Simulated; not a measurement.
# Geometry relaxation of SiO₂ (part 1 of 2)

The run: geometry relaxation of SiO₂ (P6₃22, 12 atoms in the cell). Method and program: DFT, PBE, plane-wave PAW, default files, scalar-relativistic, no spin polarisation.

The structure derives from a Materials Project entry. It belongs to a series of runs on one base structure; here: ions relaxed at fixed cell.

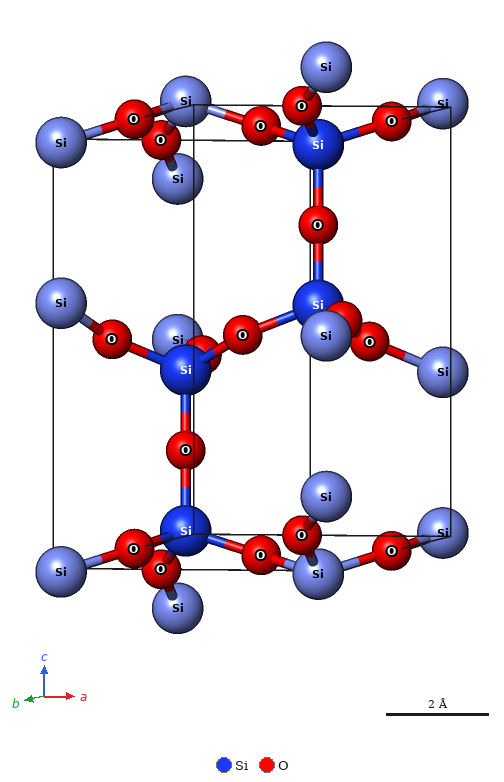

The input geometry (ball-and-stick view of the cell of the calculation, seen at an oblique angle; neighbours outside the cell are drawn fainter). Near neighbours in the crystal (not all of them lie inside the picture): Si has 4 O at 1.60 to 1.61 Å; O has 2 Si at 1.60 to 1.61 Å.

**The input**
```yaml
crystal:
  lattice:
    - [5.0690738885, 0.0, 0.0]
    - [-2.5345369442, 4.3899467611, 0.0]
    - [0.0, 0.0, 8.55848854]
  atoms:
    - { symbol: Si, position: [0.6666666667, 0.3333333333, 0.9371258] }
    - { symbol: Si, position: [0.6666666667, 0.3333333333, 0.5628742] }
    - { symbol: Si, position: [0.3333333333, 0.6666666667, 0.0628742] }
    - { symbol: Si, position: [0.3333333333, 0.6666666667, 0.4371258] }
    - { symbol: O, position: [0.0, 0.421258745, 0.0] }
    - { symbol: O, position: [0.421258745, 0.421258745, 0.5] }
    - { symbol: O, position: [0.578741255, 0.0, 0.5] }
    - { symbol: O, position: [0.578741255, 0.578741255, 0.0] }
    - { symbol: O, position: [0.0, 0.578741255, 0.5] }
    - { symbol: O, position: [0.6666666667, 0.3333333333, 0.75] }
    - { symbol: O, position: [0.3333333333, 0.6666666667, 0.25] }
    - { symbol: O, position: [0.421258745, 0.0, 0.0] }
kpoints:
  mp_grid: { grid: [6, 6, 3] }
scf:
  occupations: { method: fermi_dirac, width: 0.01 }
hamiltonian:
  xc: pbe
  pseudopotentials: { kind: paw }
output:
  forces: true
  stress: true
  populations: true
  efg: { quadrupole_moments_barn: { O: -0.02558 }, contact_densities: true }
relax:
  f_tol: 0.02
  max_steps: 60
```

Run on 1 thread of Arm Neoverse N1, 54 GiB of memory available, shared host.

Command:
```bash
dft run input.yaml --threads 1 --pin off --max-ram 3072MiB --backend cpu --events-out ev --progress --plain --runs-dir out
```

**Output**
```
Warning: output.stress: scf.convergence.dr2_threshold = 1e-7 eV (the SCF's general default) is looser than the 1.2e-9 eV advised for a printed stress (1e-10 eV for each atom of the cell: 12). What an SCF threshold leaves in a stress goes as its square root, and in the free energy as the threshold itself, and one threshold admits the most on a small cell: of the crystals measured, under no hybrid functional and no lock of the moments, on runs that ended without the residual-converged pass, on stresses that held no estimate of that error, the worst erred by over 100 MPa in a component at 1e-7 eV an atom and by under 5 at 1e-10. Every solve of this run answers to scf.convergence.dr2_threshold, and the tensor of one is reported: a single SCF on the reported geometry and on this run's grids (its basis.xc_grid and basis.ecutrho_ratio typed), with scf.convergence.dr2_threshold at 1.2e-9 eV or tighter, prints it and tightens no other solve. Else set scf.convergence.dr2_threshold to 1.2e-9 eV or tighter. The threshold is an SCF's pass mark: one that does not reach it within its budget of iterations ends unconverged, or closes short of it on a stop that the run arms, and scf.convergence.dr2_threshold's page says what that costs each kind of run
Engine: dft, aarch64-unknown-linux-gnu
Pseudopotentials: kind: paw
Pseudopotential: Si, paw, valence charge 4, recommended cutoff 420 eV (normal), Si.paw
Pseudopotential: O, paw, valence charge 6, recommended cutoff 420 eV (normal), O.paw
Functional definition: PBE
  parameter kappa = 0.804
  parameter beta = 0.06672455060314922
  exchange = pbe_x(kappa = kappa, mu = beta*pi^2/3)
  correlation = pbe_c(beta = beta)
Crystal: 12 atoms, lattice volume = 190.452 Å³
Basis set: ecut = 420 eV, 3755 PW (Γ), exchange–correlation on 72×72×120 points (8 copies of the dense FFT grid, shifted against one another)
Bands: 44, of which v1, the nominal top of the filled ones, is band 32 counted from 1 (31 counted from 0)
Symmetry: 12 space group operations
Space group: P6322 (ITA 182), of the structure as read, at distance tolerance 5.8e-5 Å
k-points: 14 of 108 (time reversal used)
Non-local potential: Si, projectors of the file, l = 0: 2, l = 1: 2, l = 2: 2
Non-local potential: O, projectors of the file, l = 0: 2, l = 1: 2, l = 2: 1
PAW form: soft (Blöchl's): semilocal exchange-correlation on the pseudo side does not see the compensation charge
PAW one-centre angular grid: Si, 110 points (default); XC on 64 Gauss nodes
PAW one-centre angular grid: O, 110 points (default); XC on 64 Gauss nodes
Initial density: superposition of atomic densities (neutral atoms: chi_scale 0, normalization atom), corrected by the library's trained network
Initial wavefunctions: pseudopotential atomic-orbital guess
Functional: x = pbe(κ = 0.804, μ = 0.2195149727645171), c = pbe(β = 0.06672455060314922)
SCF iter   1: F=—  HF=-7096.284898 eV  |F-HF|=—  |Δ(HF+E_count)|=         —  Δρ=1.14e-3  dr2=1.42e-3  ethr=1.77e-3  ⟨swp⟩=8.2  Hψ=3311  notcnv=0  defer=8
preconditioner: auto → Resta (q_TF=auto, 2.275 Å⁻¹)  ε∞=2.7  [insulator: Δε(μ)=5.594 eV  Ē_g=16.590 eV  σ=0.010 eV  W_gap=1.00  n_scr=36 (ndim 8)  ℏωp=21.5 eV  f_vac=0.290  D(μ)=0.00/eV (n_scr^D=0)  ε∞_Penn≈2.7]
SCF iter   2: F=—  HF=-7096.285855 eV  |F-HF|=—  |Δ(HF+E_count)|=   9.57e-4  Δρ=4.70e-4  dr2=1.27e-4  ethr=2.21e-6  ⟨swp⟩=3.4  Hψ=1361  notcnv=0  defer=61
SCF iter   3: F=—  HF=-7096.286413 eV  |F-HF|=—  |Δ(HF+E_count)|=   5.58e-4  Δρ=2.21e-4  dr2=3.42e-5  ethr=1.99e-7  ⟨swp⟩=2.0  Hψ=1008  notcnv=0  defer=61
SCF iter   4: F=—  HF=-7096.286612 eV  |F-HF|=—  |Δ(HF+E_count)|=   1.99e-4  Δρ=2.61e-5  dr2=9.65e-7  ethr=1.56e-8  ⟨swp⟩=3.0  Hψ=2473  notcnv=0
iter 5 did not close the SCF: its close was put off for the readings that it lacked (scf_convergence_deferred on its scf_iter line)
SCF iter   5: F=-7096.286613 eV  HF=-7096.286613 eV  |F-HF|=1.98e-7  |Δ(HF+E_count)|=   7.19e-7  Δρ=1.51e-5  dr2=3.41e-7  ethr=1.51e-9  ⟨swp⟩=2.0  Hψ=999  notcnv=0  defer=61
SCF iter   6: F=-7096.286613 eV  HF=-7096.286613 eV  |F-HF|=1.83e-8  |Δ(HF+E_count)|=   1.46e-8  Δρ=4.08e-6  dr2=3.08e-8  ethr=5.33e-10  ⟨swp⟩=1.9  Hψ=1694  notcnv=0
SCF 1 converged in 6 iterations: F = -7096.286613 eV  dr2 = 3.08e-8
  greatest PAW one-centre occupation: 0.862 electrons in one spin orbital (limit 2), on the O atom at site 11 (counted from 0), in its partial waves of l = 0
relax step   1: F+E_penalty+E_count = -7096.28661280 eV  Δ(F+E_penalty+E_count) = +0.000e0 eV  max|allowed force component| = 2.523e-1 eV/Å  Δτ_max = 0.0000 Å  (6 SCF iters, dr2 threshold 1.00e-5 eV, accepted)
Initial density: handed on by an earlier stage of this run
Initial wavefunctions: those handed on with the density
iter 1 solved again at ethr=1.93e-6 eV; its pass at ethr=3.10e-3 eV (dr2=1.24e-3 eV) is discarded
SCF iter   1: F=—  HF=-7096.298752 eV  |F-HF|=—  |Δ(HF+E_count)|=         —  Δρ=9.65e-4  dr2=1.36e-3  ethr=1.93e-6  ⟨swp⟩=3.0  Hψ=1993  notcnv=0  defer=61
preconditioner: auto → Resta (q_TF=auto, 2.275 Å⁻¹)  ε∞=2.7  [insulator: Δε(μ)=5.597 eV  Ē_g=16.578 eV  σ=0.010 eV  W_gap=1.00  n_scr=36 (ndim 8)  ℏωp=21.5 eV  f_vac=0.287  D(μ)=0.00/eV (n_scr^D=0)  ε∞_Penn≈2.7]
SCF iter   2: F=—  HF=-7096.297904 eV  |F-HF|=—  |Δ(HF+E_count)|=   8.48e-4  Δρ=4.45e-4  dr2=3.05e-4  ethr=1.93e-6  ⟨swp⟩=2.9  Hψ=1007  notcnv=0  defer=61
SCF iter   3: F=—  HF=-7096.297810 eV  |F-HF|=—  |Δ(HF+E_count)|=   9.38e-5  Δρ=1.57e-4  dr2=3.23e-5  ethr=4.77e-7  ⟨swp⟩=2.4  Hψ=869  notcnv=0  defer=61
SCF iter   4: F=-7096.297803 eV  HF=-7096.297803 eV  |F-HF|=1.52e-7  |Δ(HF+E_count)|=   7.59e-6  Δρ=3.95e-5  dr2=2.09e-6  ethr=6.22e-9  ⟨swp⟩=3.0  Hψ=2472  notcnv=0
SCF 2 converged in 4 iterations: F = -7096.297803 eV  dr2 = 2.09e-6
  greatest PAW one-centre occupation: 0.861 electrons in one spin orbital (limit 2), on the O atom at site 11 (counted from 0), in its partial waves of l = 0
relax step   2: F+E_penalty+E_count = -7096.29780251 eV  Δ(F+E_penalty+E_count) = -1.119e-2 eV  max|allowed force component| = 2.246e-1 eV/Å  Δτ_max = 0.0078 Å  (4 SCF iters, dr2 threshold 3.98e-6 eV, accepted)
SCF iter   1: F=—  HF=-7096.364192 eV  |F-HF|=—  |Δ(HF+E_count)|=         —  Δρ=8.31e-3  dr2=9.70e-2  ethr=1.48e-3  ⟨swp⟩=4.5  Hψ=1756  notcnv=0  defer=61
preconditioner: auto → Resta (q_TF=auto, 2.275 Å⁻¹)  ε∞=2.7  [insulator: Δε(μ)=5.457 eV  Ē_g=16.379 eV  σ=0.010 eV  W_gap=1.00  n_scr=36 (ndim 8)  ℏωp=21.5 eV  f_vac=0.279  D(μ)=0.00/eV (n_scr^D=0)  ε∞_Penn≈2.7]
SCF iter   2: F=—  HF=-7096.333658 eV  |F-HF|=—  |Δ(HF+E_count)|=   3.05e-2  Δρ=3.76e-3  dr2=2.20e-2  ethr=1.51e-4  ⟨swp⟩=3.4  Hψ=1197  notcnv=0  defer=61
SCF iter   3: F=—  HF=-7096.326830 eV  |F-HF|=—  |Δ(HF+E_count)|=   6.83e-3  Δρ=1.45e-3  dr2=2.67e-3  ethr=3.44e-5  ⟨swp⟩=2.9  Hψ=1041  notcnv=0  defer=61
SCF iter   4: F=—  HF=-7096.325647 eV  |F-HF|=—  |Δ(HF+E_count)|=   1.18e-3  Δρ=3.60e-4  dr2=1.66e-4  ethr=4.17e-6  ⟨swp⟩=2.6  Hψ=999  notcnv=0  defer=61
SCF iter   5: F=—  HF=-7096.325662 eV  |F-HF|=—  |Δ(HF+E_count)|=   1.53e-5  Δρ=1.40e-4  dr2=2.83e-5  ethr=2.60e-7  ⟨swp⟩=2.0  Hψ=880  notcnv=0  defer=61
SCF iter   6: F=-7096.325657 eV  HF=-7096.325657 eV  |F-HF|=4.31e-7  |Δ(HF+E_count)|=   5.19e-6  Δρ=4.04e-5  dr2=3.01e-6  ethr=4.93e-9  ⟨swp⟩=3.0  Hψ=2529  notcnv=0
SCF 3 converged in 6 iterations: F = -7096.325657 eV  dr2 = 3.01e-6
  greatest PAW one-centre occupation: 0.860 electrons in one spin orbital (limit 2), on the O atom at site 8 (counted from 0), in its partial waves of l = 0
relax step   3: F+E_penalty+E_count = -7096.32565655 eV  Δ(F+E_penalty+E_count) = -2.785e-2 eV  max|allowed force component| = 4.152e-1 eV/Å  Δτ_max = 0.0652 Å  (6 SCF iters, dr2 threshold 3.15e-6 eV, accepted)
SCF iter   1: F=—  HF=-7096.268112 eV  |F-HF|=—  |Δ(HF+E_count)|=         —  Δρ=4.49e-3  dr2=2.52e-2  ethr=2.86e-4  ⟨swp⟩=4.6  Hψ=1697  notcnv=0  defer=68
preconditioner: auto → Resta (q_TF=auto, 2.275 Å⁻¹)  ε∞=2.7  [insulator: Δε(μ)=5.372 eV  Ē_g=16.370 eV  σ=0.010 eV  W_gap=1.00  n_scr=36 (ndim 8)  ℏωp=21.5 eV  f_vac=0.277  D(μ)=0.00/eV (n_scr^D=0)  ε∞_Penn≈2.7]
SCF iter   2: F=—  HF=-7096.262134 eV  |F-HF|=—  |Δ(HF+E_count)|=   5.98e-3  Δρ=1.98e-3  dr2=7.52e-3  ethr=3.94e-5  ⟨swp⟩=2.6  Hψ=1147  notcnv=0  defer=68
SCF iter   3: F=—  HF=-7096.260795 eV  |F-HF|=—  |Δ(HF+E_count)|=   1.34e-3  Δρ=1.18e-3  dr2=2.06e-3  ethr=1.17e-5  ⟨swp⟩=2.9  Hψ=985  notcnv=0  defer=68
SCF iter   4: F=—  HF=-7096.260483 eV  |F-HF|=—  |Δ(HF+E_count)|=   3.13e-4  Δρ=2.34e-4  dr2=6.25e-5  ethr=3.21e-6  ⟨swp⟩=2.0  Hψ=1019  notcnv=0  defer=68
SCF iter   5: F=-7096.260511 eV  HF=-7096.260519 eV  |F-HF|=7.75e-6  |Δ(HF+E_count)|=   3.60e-5  Δρ=9.07e-5  dr2=1.14e-5  ethr=9.77e-8  ⟨swp⟩=4.0  Hψ=1924  notcnv=0
SCF 4 converged in 5 iterations: F = -7096.260511 eV  dr2 = 1.14e-5
relax step   4: F+E_penalty+E_count = -7096.26051094 eV  Δ(F+E_penalty+E_count) = +6.515e-2 eV  max|allowed force component| = 1.311e0 eV/Å  Δτ_max = 0.0330 Å  (5 SCF iters, dr2 threshold 1.00e-4 eV, rejected (line search))
SCF iter   1: F=—  HF=-7096.342536 eV  |F-HF|=—  |Δ(HF+E_count)|=         —  Δρ=4.24e-3  dr2=2.43e-2  ethr=4.79e-4  ⟨swp⟩=4.1  Hψ=1562  notcnv=0  defer=61
preconditioner: auto → Resta (q_TF=auto, 2.275 Å⁻¹)  ε∞=2.7  [insulator: Δε(μ)=5.533 eV  Ē_g=16.468 eV  σ=0.010 eV  W_gap=1.00  n_scr=36 (ndim 8)  ℏωp=21.5 eV  f_vac=0.278  D(μ)=0.00/eV (n_scr^D=0)  ε∞_Penn≈2.7]
SCF iter   2: F=—  HF=-7096.336988 eV  |F-HF|=—  |Δ(HF+E_count)|=   5.55e-3  Δρ=2.01e-3  dr2=7.16e-3  ethr=3.80e-5  ⟨swp⟩=2.9  Hψ=1170  notcnv=0  defer=61
SCF iter   3: F=—  HF=-7096.335426 eV  |F-HF|=—  |Δ(HF+E_count)|=   1.56e-3  Δρ=1.03e-3  dr2=1.50e-3  ethr=1.12e-5  ⟨swp⟩=3.0  Hψ=1058  notcnv=0  defer=61
SCF iter   4: F=—  HF=-7096.335139 eV  |F-HF|=—  |Δ(HF+E_count)|=   2.87e-4  Δρ=1.98e-4  dr2=7.00e-5  ethr=2.35e-6  ⟨swp⟩=2.0  Hψ=1059  notcnv=0  defer=61
SCF iter   5: F=—  HF=-7096.334493 eV  |F-HF|=—  |Δ(HF+E_count)|=   6.46e-4  Δρ=1.29e-4  dr2=2.27e-5  ethr=1.09e-7  ⟨swp⟩=2.0  Hψ=972  notcnv=0  defer=61
SCF iter   6: F=—  HF=-7096.334488 eV  |F-HF|=—  |Δ(HF+E_count)|=   5.23e-6  Δρ=3.07e-5  dr2=1.21e-6  ethr=3.55e-8  ⟨swp⟩=2.0  Hψ=880  notcnv=0  defer=61
SCF iter   7: F=—  HF=-7096.334488 eV  |F-HF|=—  |Δ(HF+E_count)|=   2.46e-7  Δρ=1.29e-5  dr2=1.92e-7  ethr=1.88e-9  ⟨swp⟩=2.1  Hψ=931  notcnv=0  defer=61
SCF iter   8: F=-7096.334488 eV  HF=-7096.334488 eV  |F-HF|=4.01e-9  |Δ(HF+E_count)|=   7.67e-8  Δρ=1.35e-6  dr2=4.49e-9  ethr=1.56e-10  ⟨swp⟩=4.0  Hψ=1955  notcnv=0
SCF 5 converged in 8 iterations: F = -7096.334488 eV  dr2 = 4.49e-9
relax step   5: F+E_penalty+E_count = -7096.33448794 eV  Δ(F+E_penalty+E_count) = -8.831e-3 eV  max|allowed force component| = 3.498e-3 eV/Å  Δτ_max = 0.0132 Å  (8 SCF iters, accepted)
```

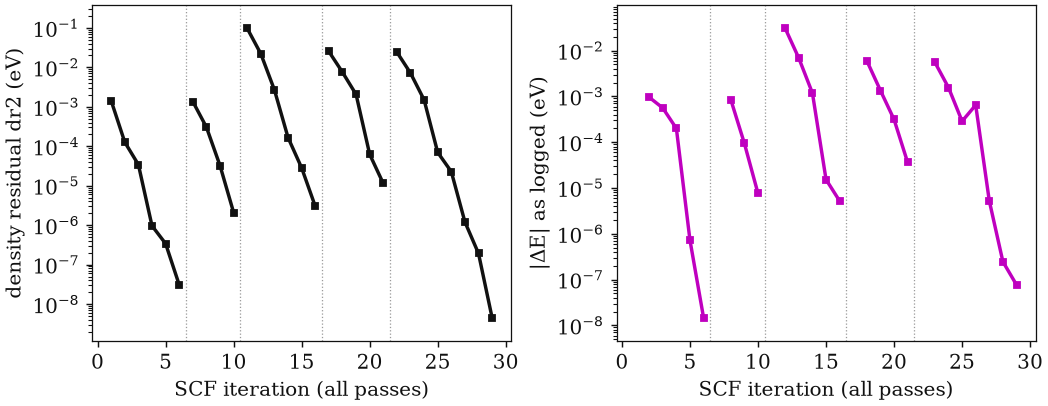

Convergence of the self-consistent field: density residual dr2 and size of the energy change against the SCF iteration. The dotted lines part the SCF passes of the relaxation: geometry steps, rejected trials and re-solves on a re-selected basis. The 5 passes take 4 to 8 iterations each, 29 in all.

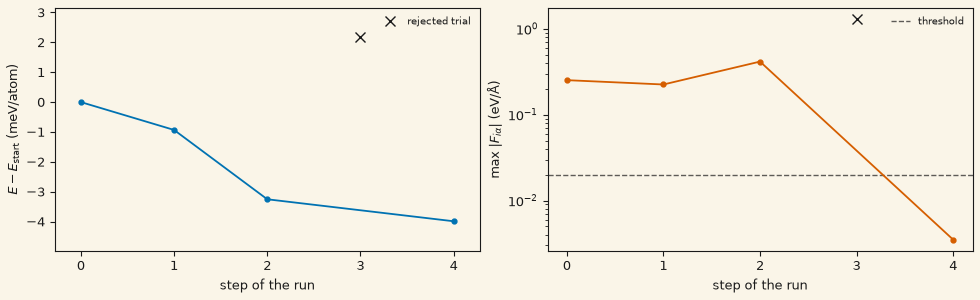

Progress of the relaxation, step by step (the first geometry is step 0 here and step 1 in the log).

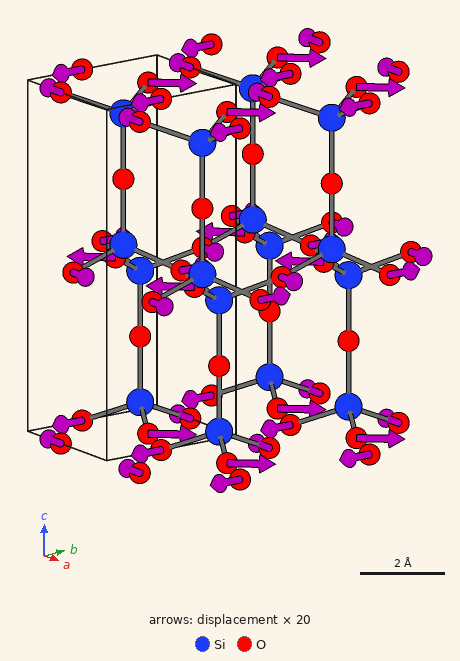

The starting structure with the displacements as pink arrows, magnified 20 times (ball-and-stick view of the cell of the calculation, repeated 2 × 2 × 1, seen slightly off an axis). The energy falls by 4.0 meV per atom in 4 geometry steps. The largest force component goes from 0.25 to 0.0035 eV/Å. The line search rejected the trial step at point 3 (counted from 0) and went back. The largest moves, 0.060 Å, are those of O5, O6, O7, O8, O9 and O12. By element the largest moves are O 0.060 Å, Si 0.007 Å. The lattice vectors keep their values. Distances before and after: Si1–O12 1.609 → 1.623 Å, Si1–O10 1.602 → 1.608 Å. Among the angles that change: Si2–O9–Si4 151.3° → 147.1°. The space group stays P6_322 (No. 182). (Atoms are counted from 1 in the order of the input.)

Cost: the run behind this (12 atoms in its input) needed 75 s of wall time on one thread of Arm Neoverse N1. The machine was shared, and the program was a development build.
